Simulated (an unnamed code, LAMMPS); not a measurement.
**Glassy 85GeO2-15Li2O (mol %) (78 atoms): a short ab initio trajectory**

How do the atoms of glassy 85GeO2-15Li2O (mol %) (78 atoms) move, and what local order do they keep?

Main program and level: unnamed code; Kohn-Sham DFT, PBE, PAW (set soft_2), plane waves.

### Step 1. The starting structure

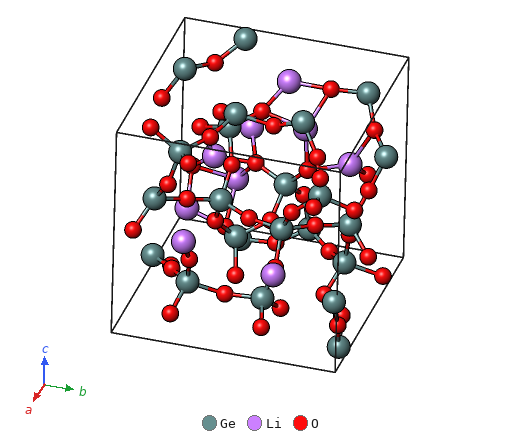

The cell as given, slightly off an axis (germanium teal, lithium purple, oxygen red). Bonds to atoms that aren't drawn are left out. Some periodic images of atoms are drawn too.

The cell holds 78 atoms: 22 Ge, 8 Li and 48 O. Its edges and angles: a = 10.364 Å, b = 10.364 Å, c = 10.364 Å, α = 90.0°, β = 90.0°, γ = 90.0°. 78 atoms (22 Ge, 8 Li, 48 O) placed at random at 3.6 g/cm³, melted at 4000 K for 10 ps at fixed volume with the Morse and Coulomb pair potential with partial charges (Pedone, Malavasi, Menziani, Cormack and Segre, J. Phys. Chem. B 110, 11780 (2006)). Quenched from 4000 K to 300 K at 10 K/ps and fixed volume, held 10 ps at zero pressure.

Limits known from the start: The quench rate of 10 K/ps is many orders above laboratory rates, so the cell is likely richer in defects and strain than a real sample. The starting topology of bonds comes from the classical model, and needn't be the one that DFT or experiment would give. Only the Γ point is sampled, in a cell whose shortest periodic width is 10 Å.

### Step 2. The classical run that made the cell

A classical potential makes the cell.

This step: classical MD, Morse and Coulomb pair potential with partial charges (Pedone, Malavasi, Menziani, Cormack and Segre, J. Phys. Chem. B 110, 11780 (2006)) (LAMMPS 22 Jul 2025 - Update 4).

in.lmp

```
# melt-quench of Ge22Li8O48
units metal
atom_style charge
boundary p p p
region box block 0 10.3772 0 10.3772 0 10.3772
create_box 3 box
mass 1 72.6300   # Ge
mass 2 6.9400   # Li
mass 3 15.9990   # O
create_atoms 1 random 22 619084 NULL overlap 1.5 maxtry 2000
create_atoms 2 random 8 619091 NULL overlap 1.5 maxtry 2000
create_atoms 3 random 48 619098 NULL overlap 1.5 maxtry 2000
pair_style hybrid/overlay pedone 5.5 coul/long 8.0
pair_coeff * * coul/long
pair_coeff 1 3 pedone 0.158118 2.294230 2.261313 5   # Ge-O
pair_coeff 2 3 pedone 0.001114 3.429506 2.681360 1   # Li-O
pair_coeff 3 3 pedone 0.042395 1.379316 3.618701 22   # O-O
set type 1 charge 2.4
set type 2 charge 0.6
set type 3 charge -1.2
kspace_style pppm 1.0e-4
neigh_modify delay 0 every 1 check yes
thermo_style custom step time temp pe press density
thermo_modify norm yes
timestep 0.002
thermo 100
min_style cg
minimize 1e-4 1e-4 200 2000
reset_timestep 0
velocity all create 4000 619085 mom yes dist gaussian
fix lim all nve/limit 0.05
fix lan all langevin 4000 4000 0.2 619086 zero yes
thermo 500
run 1000 post no
# [... 7 lines left out ...]
fix md all nvt temp 4000 300 0.2
run 185000 post no
unfix md
thermo 1666
fix md all npt temp 300 300 0.2 iso 0 0 2
run 5000 post no
unfix md
write_dump all custom glass.dump id type xs ys zs modify sort id
```

Started as:

```sh
lmp -in in.lmp -log none -nocite
```

Numbers of over 12 decimals in the logs are rounded to 6 here.

The log of the run:

```text
LAMMPS (22 Jul 2025 - Update 4)
Created orthogonal box = (0 0 0) to (10.3772 10.3772 10.3772)
Created 22 atoms
Created 8 atoms
Created 48 atoms
PPPM initialization ...
  G vector (1/distance) = 0.38690341
  grid = 12 12 12
  estimated relative force accuracy = 4.6469425e-05
   Step          Time           Temp          PotEng         Press         Density
         0   0              0             -1.3377061      557977.8       3.5980139
        71   0.142          0             -14.515052     -27678.735      3.5980139
Minimization stats:
  Stopping criterion = energy tolerance
  Energy initial, next-to-last, final =
     -1.33770607513462  -14.5137174923323  -14.5150521435534
  Force two-norm initial, final = 276.18174 2.2637545
  Iterations, force evaluations = 71 86
   Step          Time           Temp          PotEng         Press         Density
         0   0              4000          -14.515052      10374.702      3.5980139
       500   1              1890.47       -14.328005     -1245.9222      3.5980139
      1000   2              1989.0364     -14.350229      9586.9104      3.5980139
   Step          Time           Temp          PotEng         Press         Density
      1000   2              1989.0364     -14.350229      9586.9104      3.5980139
      1666   3.332          4438.0491     -13.954232      27145.866      3.5980139
      2499   4.998          3884.4742     -14.002445      25883.371      3.5980139
      3332   6.664          3568.52       -13.982502     -13708.88       3.5980139
      4165   8.33           4088.9514     -14.037442      19218.122      3.5980139
      4998   9.996          3825.3905     -14.016414     -9588.1421      3.5980139
      5831   11.662         3422.8875     -13.945952      12205.05       3.5980139
[... 1 line left out ...]
   Step          Time           Temp          PotEng         Press         Density
[... 12 lines left out ...]
   Step          Time           Temp          PotEng         Press         Density
[... 1 line left out ...]
    191590   383.18         285.75347     -14.619449     -5722.7025      3.5736384
    193256   386.512        304.32439     -14.621379      13223.177      3.6180236
    194922   389.844        268.40698     -14.624032     -19812.59       3.5260793
    196000   392            345.83765     -14.62724       7487.5404      3.6116926
```

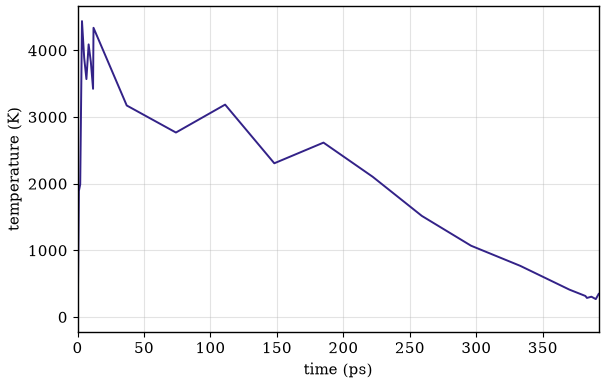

Temperature, plotted against time.

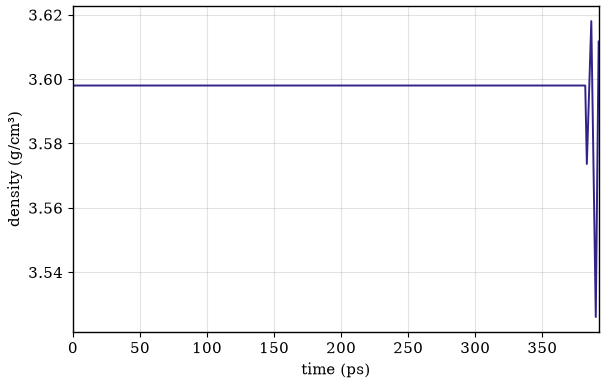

Density against time.

### Step 3. Single point at the start

A single point comes first, to see the forces before anything moves.

input.yaml

```yaml
crystal:
  lattice:
    - [10.36408, 0.0, 0.0]
    - [0.0, 10.36408, 0.0]
    - [0.0, 0.0, 10.36408]
  atoms:
    - { symbol: Ge, position: [0.98795, 0.98284, 0.34205] }
    - { symbol: Ge, position: [0.64539, 0.64199, 0.44172] }
    - { symbol: Ge, position: [0.27933, 0.99261, 0.66214] }
    - { symbol: Ge, position: [0.32802, 0.10093, 0.95235] }
    - { symbol: Ge, position: [0.58936, 0.05615, 0.16336] }
    - { symbol: Ge, position: [0.29177, 0.82302, 0.10745] }
    - { symbol: Ge, position: [0.31062, 0.30202, 0.69423] }
    - { symbol: Ge, position: [0.53008, 0.33508, 0.45959] }
    - { symbol: Ge, position: [0.5267, 0.38947, 0.89888] }
    - { symbol: Ge, position: [0.3744, 0.36182, 0.1931] }
    - { symbol: Ge, position: [0.54084, 0.6952, 0.92646] }
    - { symbol: Ge, position: [0.81018, 0.22998, 0.83948] }
    - { symbol: Ge, position: [0.08261, 0.296, 5.0e-05] }
    - { symbol: Ge, position: [0.75507, 0.10582, 0.5508] }
    - { symbol: Ge, position: [0.82863, 0.28354, 0.21212] }
    - { symbol: Ge, position: [0.85215, 0.97031, 0.03724] }
    - { symbol: Ge, position: [0.02104, 0.83038, 0.79902] }
    - { symbol: Ge, position: [0.75991, 0.59829, 0.15363] }
    - { symbol: Ge, position: [0.43034, 0.88292, 0.3877] }
    - { symbol: Ge, position: [0.71385, 0.82851, 0.68363] }
    - { symbol: Ge, position: [0.1987, 0.52545, 0.38497] }
    - { symbol: Ge, position: [0.0689, 0.59854, 0.10423] }
    - { symbol: Li, position: [0.2437, 0.10254, 0.20941] }
    - { symbol: Li, position: [0.19584, 0.2042, 0.46196] }
    - { symbol: Li, position: [0.91425, 0.68757, 0.37611] }
    - { symbol: Li, position: [0.07075, 0.26959, 0.28964] }
    - { symbol: Li, position: [0.155, 0.79664, 0.51407] }
    - { symbol: Li, position: [0.9979, 0.30959, 0.51489] }
    - { symbol: Li, position: [0.20964, 0.60994, 0.68552] }
    - { symbol: Li, position: [0.0498, 0.48597, 0.80639] }
    - { symbol: O, position: [0.8078, 0.09522, 0.93338] }
    - { symbol: O, position: [0.14233, 0.89779, 0.69809] }
    - { symbol: O, position: [0.17218, 0.71975, 0.07469] }
    - { symbol: O, position: [0.95403, 0.30916, 0.88146] }
    - { symbol: O, position: [0.87552, 0.84845, 0.72407] }
    - { symbol: O, position: [0.46652, 0.39058, 0.05868] }
    - { symbol: O, position: [0.67774, 0.97319, 0.61895] }
    - { symbol: O, position: [0.61486, 0.78375, 0.81026] }
    - { symbol: O, position: [0.18875, 0.19376, 0.92104] }
    - { symbol: O, position: [0.24385, 0.63352, 0.50373] }
    - { symbol: O, position: [0.91895, 0.98299, 0.186] }
    - { symbol: O, position: [0.41397, 0.29221, 0.82528] }
    - { symbol: O, position: [0.32412, 0.8518, 0.27028] }
    - { symbol: O, position: [0.52063, 0.99433, 0.30146] }
    - { symbol: O, position: [0.67427, 0.32246, 0.85442] }
    - { symbol: O, position: [0.02426, 0.83906, 0.39544] }
    - { symbol: O, position: [0.41241, 0.34543, 0.5704] }
    - { symbol: O, position: [0.25561, 0.98534, 0.05139] }
    - { symbol: O, position: [0.9802, 0.90499, 0.93876] }
    - { symbol: O, position: [0.3614, 0.01156, 0.8081] }
    - { symbol: O, position: [0.24363, 0.2753, 0.15035] }
    - { symbol: O, position: [0.3493, 0.93912, 0.52345] }
    - { symbol: O, position: [0.70323, 0.17505, 0.18485] }
    - { symbol: O, position: [0.19287, 0.4097, 0.72494] }
    - { symbol: O, position: [0.85812, 0.0436, 0.44027] }
    - { symbol: O, position: [0.46643, 0.29438, 0.31186] }
    - { symbol: O, position: [0.69304, 0.93438, 0.09563] }
    - { symbol: O, position: [0.41765, 0.77411, 0.01084] }
    - { symbol: O, position: [0.74613, 0.64772, 0.30843] }
    - { symbol: O, position: [0.11775, 0.08426, 0.34472] }
    - { symbol: O, position: [0.60082, 0.48323, 0.43924] }
    - { symbol: O, position: [0.3234, 0.49921, 0.27224] }
    - { symbol: O, position: [0.88708, 0.30549, 0.36223] }
    - { symbol: O, position: [0.77425, 0.43481, 0.15085] }
    - { symbol: O, position: [0.63855, 0.64496, 0.04335] }
    - { symbol: O, position: [0.52844, 0.75703, 0.41593] }
    - { symbol: O, position: [0.08691, 0.57498, 0.27859] }
    - { symbol: O, position: [0.49821, 0.55208, 0.85544] }
    - { symbol: O, position: [0.71242, 0.70441, 0.57599] }
    - { symbol: O, position: [0.25409, 0.15538, 0.63128] }
    - { symbol: O, position: [0.91219, 0.6402, 0.10344] }
    - { symbol: O, position: [0.10491, 0.46082, 0.02723] }
    - { symbol: O, position: [0.82934, 0.18514, 0.67964] }
    - { symbol: O, position: [0.63532, 0.21493, 0.50241] }
    - { symbol: O, position: [0.96882, 0.25145, 0.12733] }
    - { symbol: O, position: [0.15323, 0.37728, 0.43662] }
    - { symbol: O, position: [0.05327, 0.67366, 0.80733] }
    - { symbol: O, position: [0.46891, 0.10352, 0.05217] }
kpoints:
  mp_grid: { grid: [1, 1, 1] }
hamiltonian:
  xc: pbe
scf:
  occupations: { method: fermi_dirac, width: 0.078 }
output:
  forces: true
  stress: true
```

Started as:

```sh
dft run input.yaml --threads 4 --pin off --max-ram 8192MiB --backend cpu --events-out ev --progress --plain --runs-dir out
```

The log of the run:

```text
Engine: dft, aarch64-unknown-linux-gnu
Pseudopotentials: kind: paw
Pseudopotential: Ge, paw, valence charge 14, recommended cutoff 420 eV (normal), Ge.paw
Pseudopotential: Li, paw, valence charge 3, recommended cutoff 420 eV (normal), Li.paw
Pseudopotential: O, paw, valence charge 6, recommended cutoff 420 eV (normal), O.paw
[... 5 lines on functional and potentials left out ...]
Crystal: 78 atoms, lattice volume = 1113.249 Å³
Basis set: ecut = 420 eV, 21823 PW (Γ), exchange–correlation on 144×144×144 points (8 copies of the dense FFT grid, shifted against one another)
Bands: 388, of which v1, the nominal top of the filled ones, is band 310 counted from 1 (309 counted from 0)
Symmetry: 1 space group operations
Space group: P1 (ITA 1), of the structure as read, at distance tolerance 1.0e-4 Å
k-points: 1
[... 7 lines on functional and potentials left out ...]
Initial density: superposition of atomic densities (neutral atoms: chi_scale 0, normalization atom), corrected by the library's trained network
Initial wavefunctions: pseudopotential atomic-orbital guess
Functional: x = pbe(κ = 0.804, μ = 0.219515), c = pbe(β = 0.066725)
SCF iter   1: F=—  HF=-123361.025113 eV  |F-HF|=—  |Δ(HF+E_count)|=         —  Δρ=2.69e-3  dr2=9.85e-2  ethr=1.77e-3  ⟨swp⟩=6.0  Hψ=1530  notcnv=0  defer=42
preconditioner: auto → Resta (q_TF=auto, 2.475 Å⁻¹)  ε∞=2.7  [insulator: Δε(μ)=1.595 eV  Ē_g=20.864 eV  σ=0.078 eV  W_gap=1.00  n_scr=256 (ndim 8)  ℏωp=27.4 eV  f_vac=0.234  D(μ)=0.00/eV (n_scr^D=0)  ε∞_Penn≈2.7]
SCF iter   2: F=—  HF=-123361.016749 eV  |F-HF|=—  |Δ(HF+E_count)|=   8.36e-3  Δρ=1.47e-3  dr2=2.00e-2  ethr=1.59e-5  ⟨swp⟩=2.0  Hψ=489  notcnv=0  defer=62
SCF iter   3: F=—  HF=-123361.017643 eV  |F-HF|=—  |Δ(HF+E_count)|=   8.94e-4  Δρ=6.62e-4  dr2=5.93e-3  ethr=3.23e-6  ⟨swp⟩=2.0  Hψ=503  notcnv=0  defer=34
automatic band count: iteration 3 solves 360 bands in place of 388: the levels show a gap, and the empty bands left out lie too high to hold charge; the band table lists the bands solved (type scf.n_extra_bands for more)
SCF iter   4: F=—  HF=-123361.017346 eV  |F-HF|=—  |Δ(HF+E_count)|=   2.97e-4  Δρ=1.89e-4  dr2=4.51e-4  ethr=9.56e-7  ⟨swp⟩=2.0  Hψ=470  notcnv=0  defer=34
SCF iter   5: F=—  HF=-123361.017435 eV  |F-HF|=—  |Δ(HF+E_count)|=   8.92e-5  Δρ=1.30e-4  dr2=1.65e-4  ethr=7.27e-8  ⟨swp⟩=2.0  Hψ=504  notcnv=0  defer=34
SCF iter   6: F=—  HF=-123361.017416 eV  |F-HF|=—  |Δ(HF+E_count)|=   1.95e-5  Δρ=2.87e-5  dr2=8.17e-6  ethr=2.66e-8  ⟨swp⟩=2.0  Hψ=473  notcnv=0  defer=34
SCF iter   7: F=—  HF=-123361.018843 eV  |F-HF|=—  |Δ(HF+E_count)|=   1.43e-3  Δρ=1.59e-5  dr2=2.38e-6  ethr=1.32e-9  ⟨swp⟩=2.0  Hψ=671  notcnv=0  defer=40
SCF iter   8: F=—  HF=-123361.018844 eV  |F-HF|=—  |Δ(HF+E_count)|=   6.13e-7  Δρ=4.78e-6  dr2=2.33e-7  ethr=3.84e-10  ⟨swp⟩=2.0  Hψ=577  notcnv=0  defer=40
SCF iter   9: F=-123361.018844 eV  HF=-123361.018844 eV  |F-HF|=6.58e-9  |Δ(HF+E_count)|=   1.61e-7  Δρ=2.09e-6  dr2=4.86e-8  ethr=1.61e-11  ⟨swp⟩=4.0  Hψ=1128  notcnv=0
SCF 1 converged in 9 iterations: F = -123361.018844 eV  dr2 = 4.86e-8
  greatest PAW one-centre occupation: 1.000 electrons in one spin orbital (limit 2), on the Li atom at site 23 (counted from 0), in its partial waves of l = 0
SCF converged after 9 iterations
Free energy (F): -123361.018844 eV
Harris-Foulkes:  -123361.018844 eV  (|F-HF|=6.58e-9)
Internal energy: -123361.018521 eV  (E = F + TS)
E sigma→0 (E₀):  -123361.018682 eV
Entropy (-TS):   -0.000323 eV (-0.004 meV/atom)
Fermi energy:    4.712032 eV
--- Per-component energies (eV) ---
  E_band       = -6433.185766
  E_kinetic    = 11092.779593
  E_local      = -94611.056675  (includes V_loc(G=0)·N_el)
  E_nonlocal   = 11445.616839
  E_hartree    = 40318.170036
  E_xc         = -5255.301213
  E_vxc        = -6012.473266  (∫ρ·V_xc dr)
  E_paw        = -52378.093625  (= ΣΔE_a)
  E_vpaw       = -8984.518935  (= ΣTr[D̂ρ^β])
  E_aug_tail   = 0.128324  (compensation charges beyond the density's cutoff)
  E_ewald      = -33973.261800
  E_smearing   = -0.000323  (= −TS)
  E_closure    = 0.000000  (closes the sum)
  Σ components = -123361.018844   (vs F -123361.018844, Δ=0.00e0)
--- Forces (eV/Å), atoms counted from 1 ---
  atom   1  Ge    -1.05591895     1.84259941    -0.60584622
  atom   2  Ge    -2.20881071    -0.39399287    -0.50506215
  atom   3  Ge    -0.52673708     0.72441986     2.46134748
  atom   4  Ge     1.06628972    -0.73957192    -0.14990257
  atom   5  Ge     1.03979005    -0.51209340    -1.35840992
  atom   6  Ge     1.04856700     2.05550357    -0.37029366
  atom   7  Ge    -0.90229965     1.41052514    -0.06826596
  atom   8  Ge     0.52679558    -0.52546770    -0.50289322
  atom   9  Ge    -0.29309578     0.80752501     1.85663893
  atom  10  Ge    -0.27301454     1.71292211    -0.10879293
  atom  11  Ge    -1.28264346     0.86471280     0.49547704
  atom  12  Ge     1.31797948    -0.52142614     0.50272299
  atom  13  Ge    -1.50143223    -0.34347363     1.94143553
  atom  14  Ge    -0.44757817     0.58306053    -0.28286609
[...]
atom  77  O      1.41856078    -2.81416690    -0.27924723
  atom  78  O      0.30992717     0.92011210    -0.38206868
  max |Σ_I F_I| component: 5.58e-5 eV/Å
--- Stress (GPa, compression-positive) ---
        6.486187       0.941287       2.017074
        0.941289       7.897276      -0.906974
        2.017073      -0.906974       6.152583
  P = ⅓ Tr σ = 6.8453 GPa (68.453 kbar)
```

The job ended after 19 s (4 threads of Arm Neoverse N1, shared host; peak memory 1.5 GiB).

Numbers from this run:

| Property | Result |
| --- | --- |
| free energy | -123361.0188 eV |
| free energy per atom | -1581.5515 eV/atom |
| SCF cycles | 9 |
| pressure | 6.845 GPa |
| r.m.s. force component | 1.172 eV/Å |
| longest force | 4.455 eV/Å |
| Fermi energy | 4.712 eV |

The r.m.s. force component of 1.2 eV/Å and the pressure of 6.8 GPa set the starting point.

Neighbours are counted within 2.08 Å (O-Ge), 2.58 Å (O-Li).

Length of the force by element and coordination:

| element | coordination | atoms | mean length of the force (eV/Å) | spread | least | most |
| --- | --- | --- | --- | --- | --- | --- |
| Ge | all | 22 | 1.90 | 0.780 | 0.677 | 3.64 |
| Li | all | 8 | 0.661 | 0.302 | 0.295 | 1.31 |
| Li | 2 | 1 | 0.888 | 0 | 0.888 | 0.888 |
| Li | 3 | 4 | 0.785 | 0.303 | 0.593 | 1.31 |
| Li | 4 | 2 | 0.482 | 0.165 | 0.317 | 0.647 |
| Li | 5 | 1 | 0.295 | 0 | 0.295 | 0.295 |
| O | all | 48 | 1.94 | 0.944 | 0.312 | 4.46 |
| O | 2 | 31 | 1.68 | 0.851 | 0.312 | 4.34 |
| O | 3 | 15 | 2.37 | 0.957 | 0.860 | 4.46 |
| O | 4 | 2 | 2.78 | 0.442 | 2.34 | 3.23 |

[end of part 1 of 2]

[Logs are printed without paths, hosts, clocks, repeated set-up lines and the standing remarks that a program may print on its own settings, such as how far it seeks lower states.]

[Hosts, paths, dates, database ids (printed as entryN), source tags and the programs' standing remarks are cut or masked in the printed files.]
